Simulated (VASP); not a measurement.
# TePt with PBEsol: from relaxation to properties, part 5 of 5

How well does PBEsol reproduce what experiment finds for TePt? The cell is relaxed first, and properties follow on it. The start is a cell from a database of measured crystal structures.

VASP 6.6.1; PBEsol; plane waves and PAW (Te, Pt).

So far. Step 12 (Volume scan with PBEsol, volume scale 1.06): The pressure falls from -4.69 to -6.65 GPa. The parabola predicted -6.55 GPa, +0.10 GPa off. Step 14 (Fit for PBEsol): The fitted volume lies +0.04 % from the relaxed one. The atoms bear forces along the scan, since they were held; freeing them would lower the modulus. The relaxed cell has a = 3.954, c = 19.880 Å (conventional setting).

The database entry behind the starting cell differs from later determinations by our own check (c about 0.8 % long), so it need not match the best structure at ambient conditions.

### 15. Vibrations at Γ (PBEsol)

This step: PBEsol; plane waves and PAW (Te, Pt) (VASP 6.6.1).

Zone-centre modes test whether the atoms sit at a minimum within this cell. IBRION = 8 takes the force constants from linear response, which needs tightly converged orbitals.

INCAR reads:

```
SYSTEM = TePt
PREC = Accurate
ENCUT = 400
EDIFF = 1E-08
NELM = 100
ISMEAR = 1
SIGMA = 0.2
LREAL = .FALSE.
ALGO = Normal
GGA = PS
NBANDS = 22
LASPH = .TRUE.
LORBIT = 11
LWAVE = .FALSE.
LCHARG = .FALSE.
KPAR = 4
IBRION = 8
ISIF = 2
```

POSCAR reads:

```
TePt
1.0
   -3.9543941672      0.0000000000      0.0000000000
    1.9771970836     -3.4246058054      0.0000000000
    1.9771970836      1.1415352685      6.6265692397
Te Pt
2 2
Direct
    0.1974739032      0.0987369516      0.2962108549
    0.8025260968      0.9012630484      0.7037891451
    0.7400761124      0.3700380562      0.1101141686
    0.2599238876      0.6299619438      0.8898858314
```

KPOINTS reads:

```
Automatic mesh
0
Gamma
12 12 12
0 0 0
```

Potentials, in the order of the species: Te and Pt (PBE family, release 64).

On the command line:

```sh
> mpirun -np 4 vasp_std
```

Log:

```text
[... set-up lines as in an earlier step ...]
 entering main loop
       N       E                     dE             d eps       ncg     rms          rms(c)
DAV:   1     0.141062658398E+03    0.14106E+03   -0.12139E+04  8316   0.104E+03
DAV:   2    -0.167394365840E+02   -0.15780E+03   -0.14728E+03 10118   0.215E+02
DAV:   3    -0.230304530297E+02   -0.62910E+01   -0.61776E+01 10038   0.431E+01
DAV:   4    -0.231201099822E+02   -0.89657E-01   -0.89609E-01 10254   0.575E+00
DAV:   5    -0.231215295754E+02   -0.14196E-02   -0.14194E-02 10112   0.672E-01    0.166E+01
DAV:   6    -0.225220571327E+02    0.59947E+00   -0.19530E+00  9108   0.115E+01    0.940E+00
DAV:   7    -0.224029814482E+02    0.11908E+00   -0.40021E-01  8574   0.553E+00    0.314E+00
DAV:   8    -0.223594378783E+02    0.43544E-01   -0.12994E-01  9090   0.306E+00    0.115E+00
DAV:   9    -0.223588485571E+02    0.58932E-03   -0.13159E-02  9712   0.707E-01    0.452E-01
DAV:  10    -0.223582598545E+02    0.58870E-03   -0.33336E-03  9462   0.399E-01    0.102E-01
DAV:  11    -0.223582255601E+02    0.34294E-04   -0.17409E-04  9660   0.815E-02    0.463E-02
DAV:  12    -0.223582250072E+02    0.55289E-06   -0.18074E-05  9824   0.301E-02    0.370E-02
DAV:  13    -0.223582239832E+02    0.10240E-05   -0.25189E-06  9444   0.120E-02    0.130E-02
DAV:  14    -0.223582235718E+02    0.41138E-06   -0.89354E-07  9668   0.620E-03    0.116E-03
DAV:  15    -0.223582235631E+02    0.86848E-08   -0.13085E-07  9572   0.243E-03    0.888E-04
DAV:  16    -0.223582235638E+02   -0.66530E-09   -0.78571E-09  5460   0.576E-04
   1 F= -.22358224E+02 E0= -.22358649E+02  d E =0.127517E-02
 Linear response reoptimize wavefunctions to high precision
DAV:   1    -0.223582235398E+02    0.23966E-07   -0.86644E-10  6552   0.209E-04
DAV:   2    -0.223582235399E+02   -0.20009E-10   -0.98199E-11  4992   0.697E-05
 Linear response DOF=           4
 Linear response progress:
  Degree of freedom:   1/  4
       N       E                     dE             d eps       ncg     rms          rms(c)
RMM:   1    -0.424816895851E-01   -0.42482E-01    0.37607E-02 97738   0.102E+00
RMM:   2    -0.416355451502E-01    0.84614E-03   -0.14324E-03 59321   0.199E-01    0.105E-01
RMM:   3    -0.414882747559E-01    0.14727E-03   -0.83145E-05 62825   0.489E-02    0.669E-02
RMM:   4    -0.413453682999E-01    0.14291E-03   -0.36032E-05 63650   0.293E-02    0.973E-03
RMM:   5    -0.413352304711E-01    0.10138E-04   -0.17206E-06 64145   0.711E-03    0.446E-03
RMM:   6    -0.413334610501E-01    0.17694E-05   -0.35954E-07 64954   0.253E-03    0.181E-03
RMM:   7    -0.413346491330E-01   -0.11881E-05   -0.32113E-07 64792   0.731E-04    0.624E-04
RMM:   8    -0.413344433613E-01    0.20577E-06   -0.16333E-08 65437   0.238E-04    0.125E-04
RMM:   9    -0.413342259384E-01    0.21742E-06    0.12135E-08 65874   0.808E-05    0.247E-05
RMM:  10    -0.413341953095E-01    0.30629E-07   -0.45951E-08 66045   0.265E-05    0.797E-06
RMM:  11    -0.413341877415E-01    0.75680E-08   -0.20063E-08 65894   0.129E-05    0.395E-06
 first order change of Fermi-energy   0.30558E-06
 force on displaced ion       1 direction 1 :  -7.514  -0.001  -0.001
 Linear response progress:
  Degree of freedom:   2/  4
       N       E                     dE             d eps       ncg     rms          rms(c)
RMM:   1    -0.617396926848E-01   -0.61740E-01    0.31229E-02 21270   0.104E+00
RMM:   2    -0.593523960260E-01    0.23873E-02   -0.15761E-03 12776   0.204E-01    0.150E-01
RMM:   3    -0.591353390883E-01    0.21706E-03   -0.16896E-04 13513   0.575E-02    0.105E-01
RMM:   4    -0.590003299314E-01    0.13501E-03   -0.64531E-05 13557   0.442E-02    0.440E-02
RMM:   5    -0.589535665458E-01    0.46763E-04   -0.22032E-05 13581   0.244E-02    0.122E-02
RMM:   6    -0.589592928606E-01   -0.57263E-05   -0.23376E-06 13734   0.916E-03    0.723E-03
RMM:   7    -0.589634743095E-01   -0.41814E-05   -0.79895E-07 13645   0.342E-03    0.331E-03
RMM:   8    -0.589650158806E-01   -0.15416E-05   -0.10043E-07 13923   0.105E-03    0.564E-04
RMM:   9    -0.589643203734E-01    0.69551E-06    0.93563E-09 14103   0.354E-04    0.188E-04
RMM:  10    -0.589640627512E-01    0.25762E-06   -0.17208E-08 14189   0.105E-04    0.557E-05
RMM:  11    -0.589639798132E-01    0.82938E-07   -0.71717E-08 14275   0.439E-05    0.153E-05
RMM:  12    -0.589639980664E-01   -0.18253E-07   -0.81355E-08 14228   0.208E-05    0.569E-06
RMM:  13    -0.589640008156E-01   -0.27492E-08   -0.86913E-09 14388   0.904E-06    0.433E-06
 first order change of Fermi-energy  -0.30339E+00
 force on displaced ion       1 direction 3 :  -0.000  -0.000  -8.315
 Linear response progress:
  Degree of freedom:   3/  4
       N       E                     dE             d eps       ncg     rms          rms(c)
RMM:   1    -0.259706924871E+00   -0.25971E+00   -0.27593E-01 63523   0.310E+00
RMM:   2    -0.252711672783E+00    0.69953E-02   -0.56172E-03 57385   0.426E-01    0.173E-01
RMM:   3    -0.252715832530E+00   -0.41597E-05   -0.23209E-04 61981   0.928E-02    0.105E-01
RMM:   4    -0.253166225707E+00   -0.45039E-03   -0.35465E-04 62355   0.996E-02    0.145E-02
RMM:   5    -0.253132409080E+00    0.33817E-04   -0.14677E-05 63133   0.234E-02    0.730E-03
RMM:   6    -0.253128973070E+00    0.34360E-05   -0.21327E-06 64150   0.684E-03    0.156E-03
RMM:   7    -0.253111927705E+00    0.17045E-04   -0.13641E-06 63484   0.336E-03    0.100E-03
RMM:   8    -0.253105026969E+00    0.69007E-05   -0.63218E-07 63471   0.165E-03    0.109E-04
RMM:   9    -0.253103945396E+00    0.10816E-05    0.22709E-07 66248   0.412E-04    0.643E-05
RMM:  10    -0.253103955722E+00   -0.10326E-07   -0.28194E-08 64993   0.101E-04    0.430E-05
RMM:  11    -0.253104060309E+00   -0.10459E-06   -0.80533E-09 65439   0.485E-05    0.236E-05
RMM:  12    -0.253104136387E+00   -0.76078E-07   -0.14684E-08 64817   0.488E-05    0.298E-06
RMM:  13    -0.253104144992E+00   -0.86048E-08   -0.65409E-09 66155   0.225E-05    0.139E-06
 first order change of Fermi-energy   0.14225E-05
 force on displaced ion       3 direction 1 : -12.173  -0.012   0.001
 Linear response progress:
  Degree of freedom:   4/  4
       N       E                     dE             d eps       ncg     rms          rms(c)
RMM:   1    -0.279613935716E+00   -0.27961E+00   -0.28606E-01 13960   0.312E+00
RMM:   2    -0.271612624096E+00    0.80013E-02   -0.58281E-03 12475   0.444E-01    0.211E-01
RMM:   3    -0.271327476471E+00    0.28515E-03   -0.61839E-04 13052   0.135E-01    0.128E-01
RMM:   4    -0.271471540368E+00   -0.14406E-03   -0.41166E-04 13308   0.104E-01    0.474E-02
RMM:   5    -0.271588320519E+00   -0.11678E-03   -0.72126E-05 13441   0.431E-02    0.181E-02
RMM:   6    -0.271585222030E+00    0.30985E-05   -0.11972E-05 13462   0.167E-02    0.762E-03
RMM:   7    -0.271572371934E+00    0.12850E-04   -0.19473E-06 13579   0.743E-03    0.282E-03
RMM:   8    -0.271555284994E+00    0.17087E-04   -0.16007E-07 13857   0.226E-03    0.106E-03
RMM:   9    -0.271542652163E+00    0.12633E-04   -0.12540E-08 13807   0.691E-04    0.238E-04
RMM:  10    -0.271540332503E+00    0.23197E-05   -0.15121E-08 14184   0.185E-04    0.581E-05
RMM:  11    -0.271539890535E+00    0.44197E-06   -0.13233E-07 14201   0.470E-05    0.190E-05
RMM:  12    -0.271539847483E+00    0.43052E-07   -0.38150E-08 14256   0.259E-05    0.452E-06
RMM:  13    -0.271539852081E+00   -0.45985E-08   -0.17221E-08 14292   0.146E-05    0.231E-06
 first order change of Fermi-energy   0.28116E-01
 force on displaced ion       3 direction 3 :   0.000  -0.000 -10.832
 Linear response finished
```

The job ended after 9.8 min (4 MPI ranks of Intel Xeon 6975P-C (Granite Rapids), shared host; peak memory 8.5 GiB; 35 min of CPU time).

From OUTCAR (step 15):

```text
   k-points           NKPTS =    189   k-points in BZ     NKDIM =    189   number of bands    NBANDS=     22

   NELECT =      32.0000    total number of electrons

  Total        0.0980013      0.0980013     -0.0843262      0.0000000     -0.0000000      0.0000000
  in kB        1.7496985      1.7496985     -1.5055449      0.0000000     -0.0000000      0.0000000
  external PRESSURE =       0.6646174 kB  Pullay stress =       0.0000000 kB

 POSITION                                       TOTAL-FORCE (eV/Angst)
 -----------------------------------------------------------------------------------
      0.00000      0.00000      1.96286         0.000000     -0.000000     -0.007818
     -0.00000     -2.28307      4.66371        -0.000000      0.000000      0.007818
     -1.97720     -1.14154      0.72968        -0.000000     -0.000000     -0.048667
      1.97720     -1.14154      5.89689         0.000000      0.000000      0.048667
 -----------------------------------------------------------------------------------
    total drift:                                0.000000      0.000000      0.000000

 Eigenvectors and eigenvalues of the dynamical matrix
 ----------------------------------------------------

   1 f  =    5.395078 THz    33.898278 2PiTHz  179.960447 cm-1    22.312242 meV
             X         Y         Z           dx          dy          dz
      0.000000  0.000000  1.962862    -0.000001   -0.419247   -0.000000
     -0.000000 -2.283071  4.663708     0.000001    0.419247    0.000000
     -1.977197 -1.141535  0.729679     0.000001    0.569414    0.000000
      1.977197 -1.141535  5.896890    -0.000001   -0.569414   -0.000000

   2 f  =    5.395078 THz    33.898278 2PiTHz  179.960447 cm-1    22.312242 meV
             X         Y         Z           dx          dy          dz
      0.000000  0.000000  1.962862    -0.419247    0.000001    0.000000
     -0.000000 -2.283071  4.663708     0.419247   -0.000001   -0.000000
     -1.977197 -1.141535  0.729679     0.569414   -0.000001   -0.000000
      1.977197 -1.141535  5.896890    -0.569414    0.000001    0.000000

   3 f  =    5.116090 THz    32.145342 2PiTHz  170.654395 cm-1    21.158439 meV
             X         Y         Z           dx          dy          dz
      0.000000  0.000000  1.962862    -0.000000    0.000000   -0.506794
     -0.000000 -2.283071  4.663708     0.000000   -0.000000    0.506794
     -1.977197 -1.141535  0.729679     0.000000   -0.000000    0.493113
      1.977197 -1.141535  5.896890    -0.000000    0.000000   -0.493113

   4 f  =    4.792848 THz    30.114355 2PiTHz  159.872215 cm-1    19.821619 meV
             X         Y         Z           dx          dy          dz
      0.000000  0.000000  1.962862    -0.000001    0.549837    0.000000
     -0.000000 -2.283071  4.663708    -0.000001    0.549837    0.000000
     -1.977197 -1.141535  0.729679     0.000001   -0.444611   -0.000000
      1.977197 -1.141535  5.896890     0.000001   -0.444611   -0.000000

   5 f  =    4.792848 THz    30.114355 2PiTHz  159.872215 cm-1    19.821619 meV
             X         Y         Z           dx          dy          dz
      0.000000  0.000000  1.962862     0.549837    0.000001    0.000000
     -0.000000 -2.283071  4.663708     0.549837    0.000001    0.000000
     -1.977197 -1.141535  0.729679    -0.444611   -0.000001   -0.000000
      1.977197 -1.141535  5.896890    -0.444611   -0.000001   -0.000000

   6 f  =    4.547642 THz    28.573679 2PiTHz  151.693018 cm-1    18.807529 meV
             X         Y         Z           dx          dy          dz
      0.000000  0.000000  1.962862    -0.000000   -0.000000    0.549842
     -0.000000 -2.283071  4.663708    -0.000000   -0.000000    0.549842
     -1.977197 -1.141535  0.729679     0.000000    0.000000   -0.444605
      1.977197 -1.141535  5.896890     0.000000    0.000000   -0.444605

   7 f  =    3.484123 THz    21.891389 2PiTHz  116.217828 cm-1    14.409168 meV
             X         Y         Z           dx          dy          dz
      0.000000  0.000000  1.962862    -0.000000   -0.000000   -0.493113
     -0.000000 -2.283071  4.663708    -0.000000    0.000000    0.493113
     -1.977197 -1.141535  0.729679     0.000000   -0.000000   -0.506794
      1.977197 -1.141535  5.896890     0.000000    0.000000    0.506794

   8 f  =    2.680786 THz    16.843873 2PiTHz   89.421383 cm-1    11.086833 meV
             X         Y         Z           dx          dy          dz
      0.000000  0.000000  1.962862    -0.000004    0.569414   -0.000000
     -0.000000 -2.283071  4.663708     0.000004   -0.569414    0.000000
     -1.977197 -1.141535  0.729679    -0.000003    0.419247   -0.000000
      1.977197 -1.141535  5.896890     0.000003   -0.419247    0.000000

   9 f  =    2.680786 THz    16.843873 2PiTHz   89.421383 cm-1    11.086833 meV
             X         Y         Z           dx          dy          dz
      0.000000  0.000000  1.962862    -0.569414   -0.000004   -0.000000
     -0.000000 -2.283071  4.663708     0.569414    0.000004    0.000000
     -1.977197 -1.141535  0.729679    -0.419247   -0.000003   -0.000000
      1.977197 -1.141535  5.896890     0.419247    0.000003   -0.000000

  10 f/i=    0.000392 THz     0.002462 2PiTHz    0.013069 cm-1     0.001620 meV
             X         Y         Z           dx          dy          dz
      0.000000  0.000000  1.962862    -0.053552    0.441374   -0.000000
     -0.000000 -2.283071  4.663708    -0.053552    0.441374   -0.000000
     -1.977197 -1.141535  0.729679    -0.066226    0.545834   -0.000000
      1.977197 -1.141535  5.896890    -0.066226    0.545834   -0.000000

  11 f/i=    0.000392 THz     0.002462 2PiTHz    0.013069 cm-1     0.001620 meV
             X         Y         Z           dx          dy          dz
      0.000000  0.000000  1.962862    -0.441374   -0.053552   -0.000000
     -0.000000 -2.283071  4.663708    -0.441374   -0.053552   -0.000000
     -1.977197 -1.141535  0.729679    -0.545834   -0.066226   -0.000000
      1.977197 -1.141535  5.896890    -0.545834   -0.066226   -0.000000

  12 f/i=    0.000425 THz     0.002672 2PiTHz    0.014187 cm-1     0.001759 meV
             X         Y         Z           dx          dy          dz
      0.000000  0.000000  1.962862    -0.000000    0.000000    0.444605
     -0.000000 -2.283071  4.663708    -0.000000    0.000000    0.444605
     -1.977197 -1.141535  0.729679    -0.000000    0.000000    0.549842
      1.977197 -1.141535  5.896890    -0.000000    0.000000    0.549842

 ELASTIC MODULI CONTR FROM IONIC RELAXATION (kBar)
 Direction    XX          YY          ZZ          XY          YZ          ZX
 --------------------------------------------------------------------------------
 XX       -1009.4369   -253.2315   -552.1474      0.0000   -461.2698      0.0000
 YY        -253.2315  -1009.4369   -552.1474     -0.0000    461.2698     -0.0000
 ZZ        -552.1474   -552.1474   -486.5110     -0.0000     -0.0000     -0.0000
 XY           0.0000     -0.0000     -0.0000   -378.1027      0.0000   -430.3361
 YZ        -461.2698    461.2698     -0.0000      0.0000   -584.4388      0.0000
 ZX           0.0000     -0.0000     -0.0000   -430.3361      0.0000   -498.8026
 --------------------------------------------------------------------------------

[... 6 parts as in an earlier step ...]

[... 4 further parts left out ...]
```

Energies printed during the response cycles are not total energies of the cell.

This step gave:

```yaml
irreducible_k_points: 189
pressure_of_the_cell: 0.06646 GPa
largest_force_of_the_cell: 0.04867 eV/Å
fermi_energy: 8.396 eV
```

Modes at Γ, with each element's share of the kinetic energy:

| mode | frequency (cm⁻¹) | symmetry | Te % | Pt % |
| --- | --- | --- | --- | --- |
| 1 | 0.0 | acoustic | 40 | 60 |
| 2 | 0.0 | acoustic | 40 | 60 |
| 3 | 0.0 | acoustic | 40 | 60 |
| 4 | 89.4 | Eg | 65 | 35 |
| 5 | 89.4 | Eg | 65 | 35 |
| 6 | 116.2 | A1g | 49 | 51 |
| 7 | 151.7 | A2u | 60 | 40 |
| 8 | 159.9 | Eu | 60 | 40 |
| 9 | 159.9 | Eu | 60 | 40 |
| 10 | 170.7 | A1g | 51 | 49 |
| 11 | 180.0 | Eg | 35 | 65 |
| 12 | 180.0 | Eg | 35 | 65 |

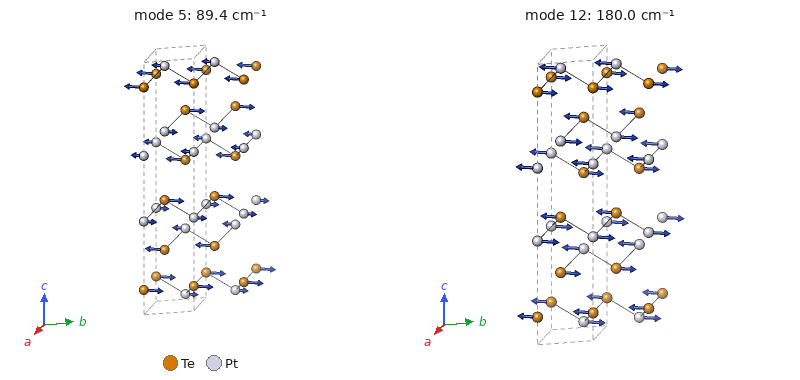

Displacement patterns of modes 5 and 12 at Γ; arrows are exaggerated. Bonds to atoms that aren't drawn are left out. 1×2×1 conventional cells are drawn. Some periodic images of atoms are drawn too.

The three acoustic modes come out at zero, and all others are real. By the characters of their eigenvectors the optical modes sort into (cm⁻¹) Raman active: Eg 89, A1g 116, A1g 171, Eg 180; infrared active: A2u 152, Eu 160. With a centre of inversion no mode is active in both.

### 16. Summary of results

- relaxed volume: 22.43 Å³/atom
- relaxed conventional cell a, b, c: 3.954, 3.954, 19.880 Å; angles 90.0, 90.0, 120.0°
- space group after relaxing, within 0.02 Å: R-3m (No. 166)
- band gap: none, a metal
- DOS at the Fermi level: 1.98 states/eV/cell
- bulk modulus from the fit: 133 GPa
- volume from the fit: 22.4 Å³/atom
- highest zone-centre mode: 180 cm⁻¹

In words: With PBEsol, TePt relaxes to 22.43 Å³/atom in space group R-3m (held by the symmetry of the run), comes out as a metal and has a bulk modulus of 133 GPa at fixed shape and positions, an upper bound. Against the listed cell the volume lies -0.9 % (a -0.2 %, c -0.5 %). Band structure (PBEsol): Of the bands kept, 4 cross the Fermi level on this path. Vibrations at Γ (PBEsol): The highest mode in this list at Γ, 180.0 cm⁻¹, has its largest share on Pt (65 % of the kinetic energy). Spin-orbit coupling is left out, and with elements this heavy it would split and shift bands near the Fermi level. The k-sampling is coarse for a metal, so the Fermi level, pressures and the shape of the cell carry errors. Modes at Γ alone can't show that the crystal is stable at other wave vectors. The bonds form layers, and without a dispersion term the spacing between them, and what depends on it, is unreliable. No search among competing phases was made, and a listed structure need not be the one stable at ambient conditions. All values are for a static lattice at zero temperature.

Calculation against experiment:

| quantity | measured | PBEsol |
| --- | --- | --- |
| lattice constant a (Å) | 3.9612 | 3.954 (-0.2 %) |
| lattice constant c (Å) | 19.815 | 19.880 (+0.3 %) |

Measured values from arxiv:2203.06655 (2022).

Verdict: The lattice constant a is off by -0.2 %: good agreement. The lattice constant c is off by +0.3 %: good agreement. The grades are ours: good and fair within 0.7 and 1.5 % for the lattice constant a and 0.8 and 2 % for the lattice constant c. For lattice constants the calculation has a static lattice, without zero-point motion or thermal expansion (measured at up to 200 K).

[Lines on the potential files, build, host, timing and source positions are cut from VASP's logs without a mark.]

[Logs are printed without paths, hosts, clocks, repeated set-up lines and the standing remarks that a program may print on its own settings, such as how far it seeks lower states.]

[Hosts, paths, dates, database ids (printed as entryN), source tags and the programs' standing remarks are cut or masked in the printed files.]

[A measured line is paired with the nearest computed mode of its activity, which favours agreement.]

[In band tables of VASP the shares of atoms and orbitals are scaled to a sum of 1 inside the atoms' spheres.]
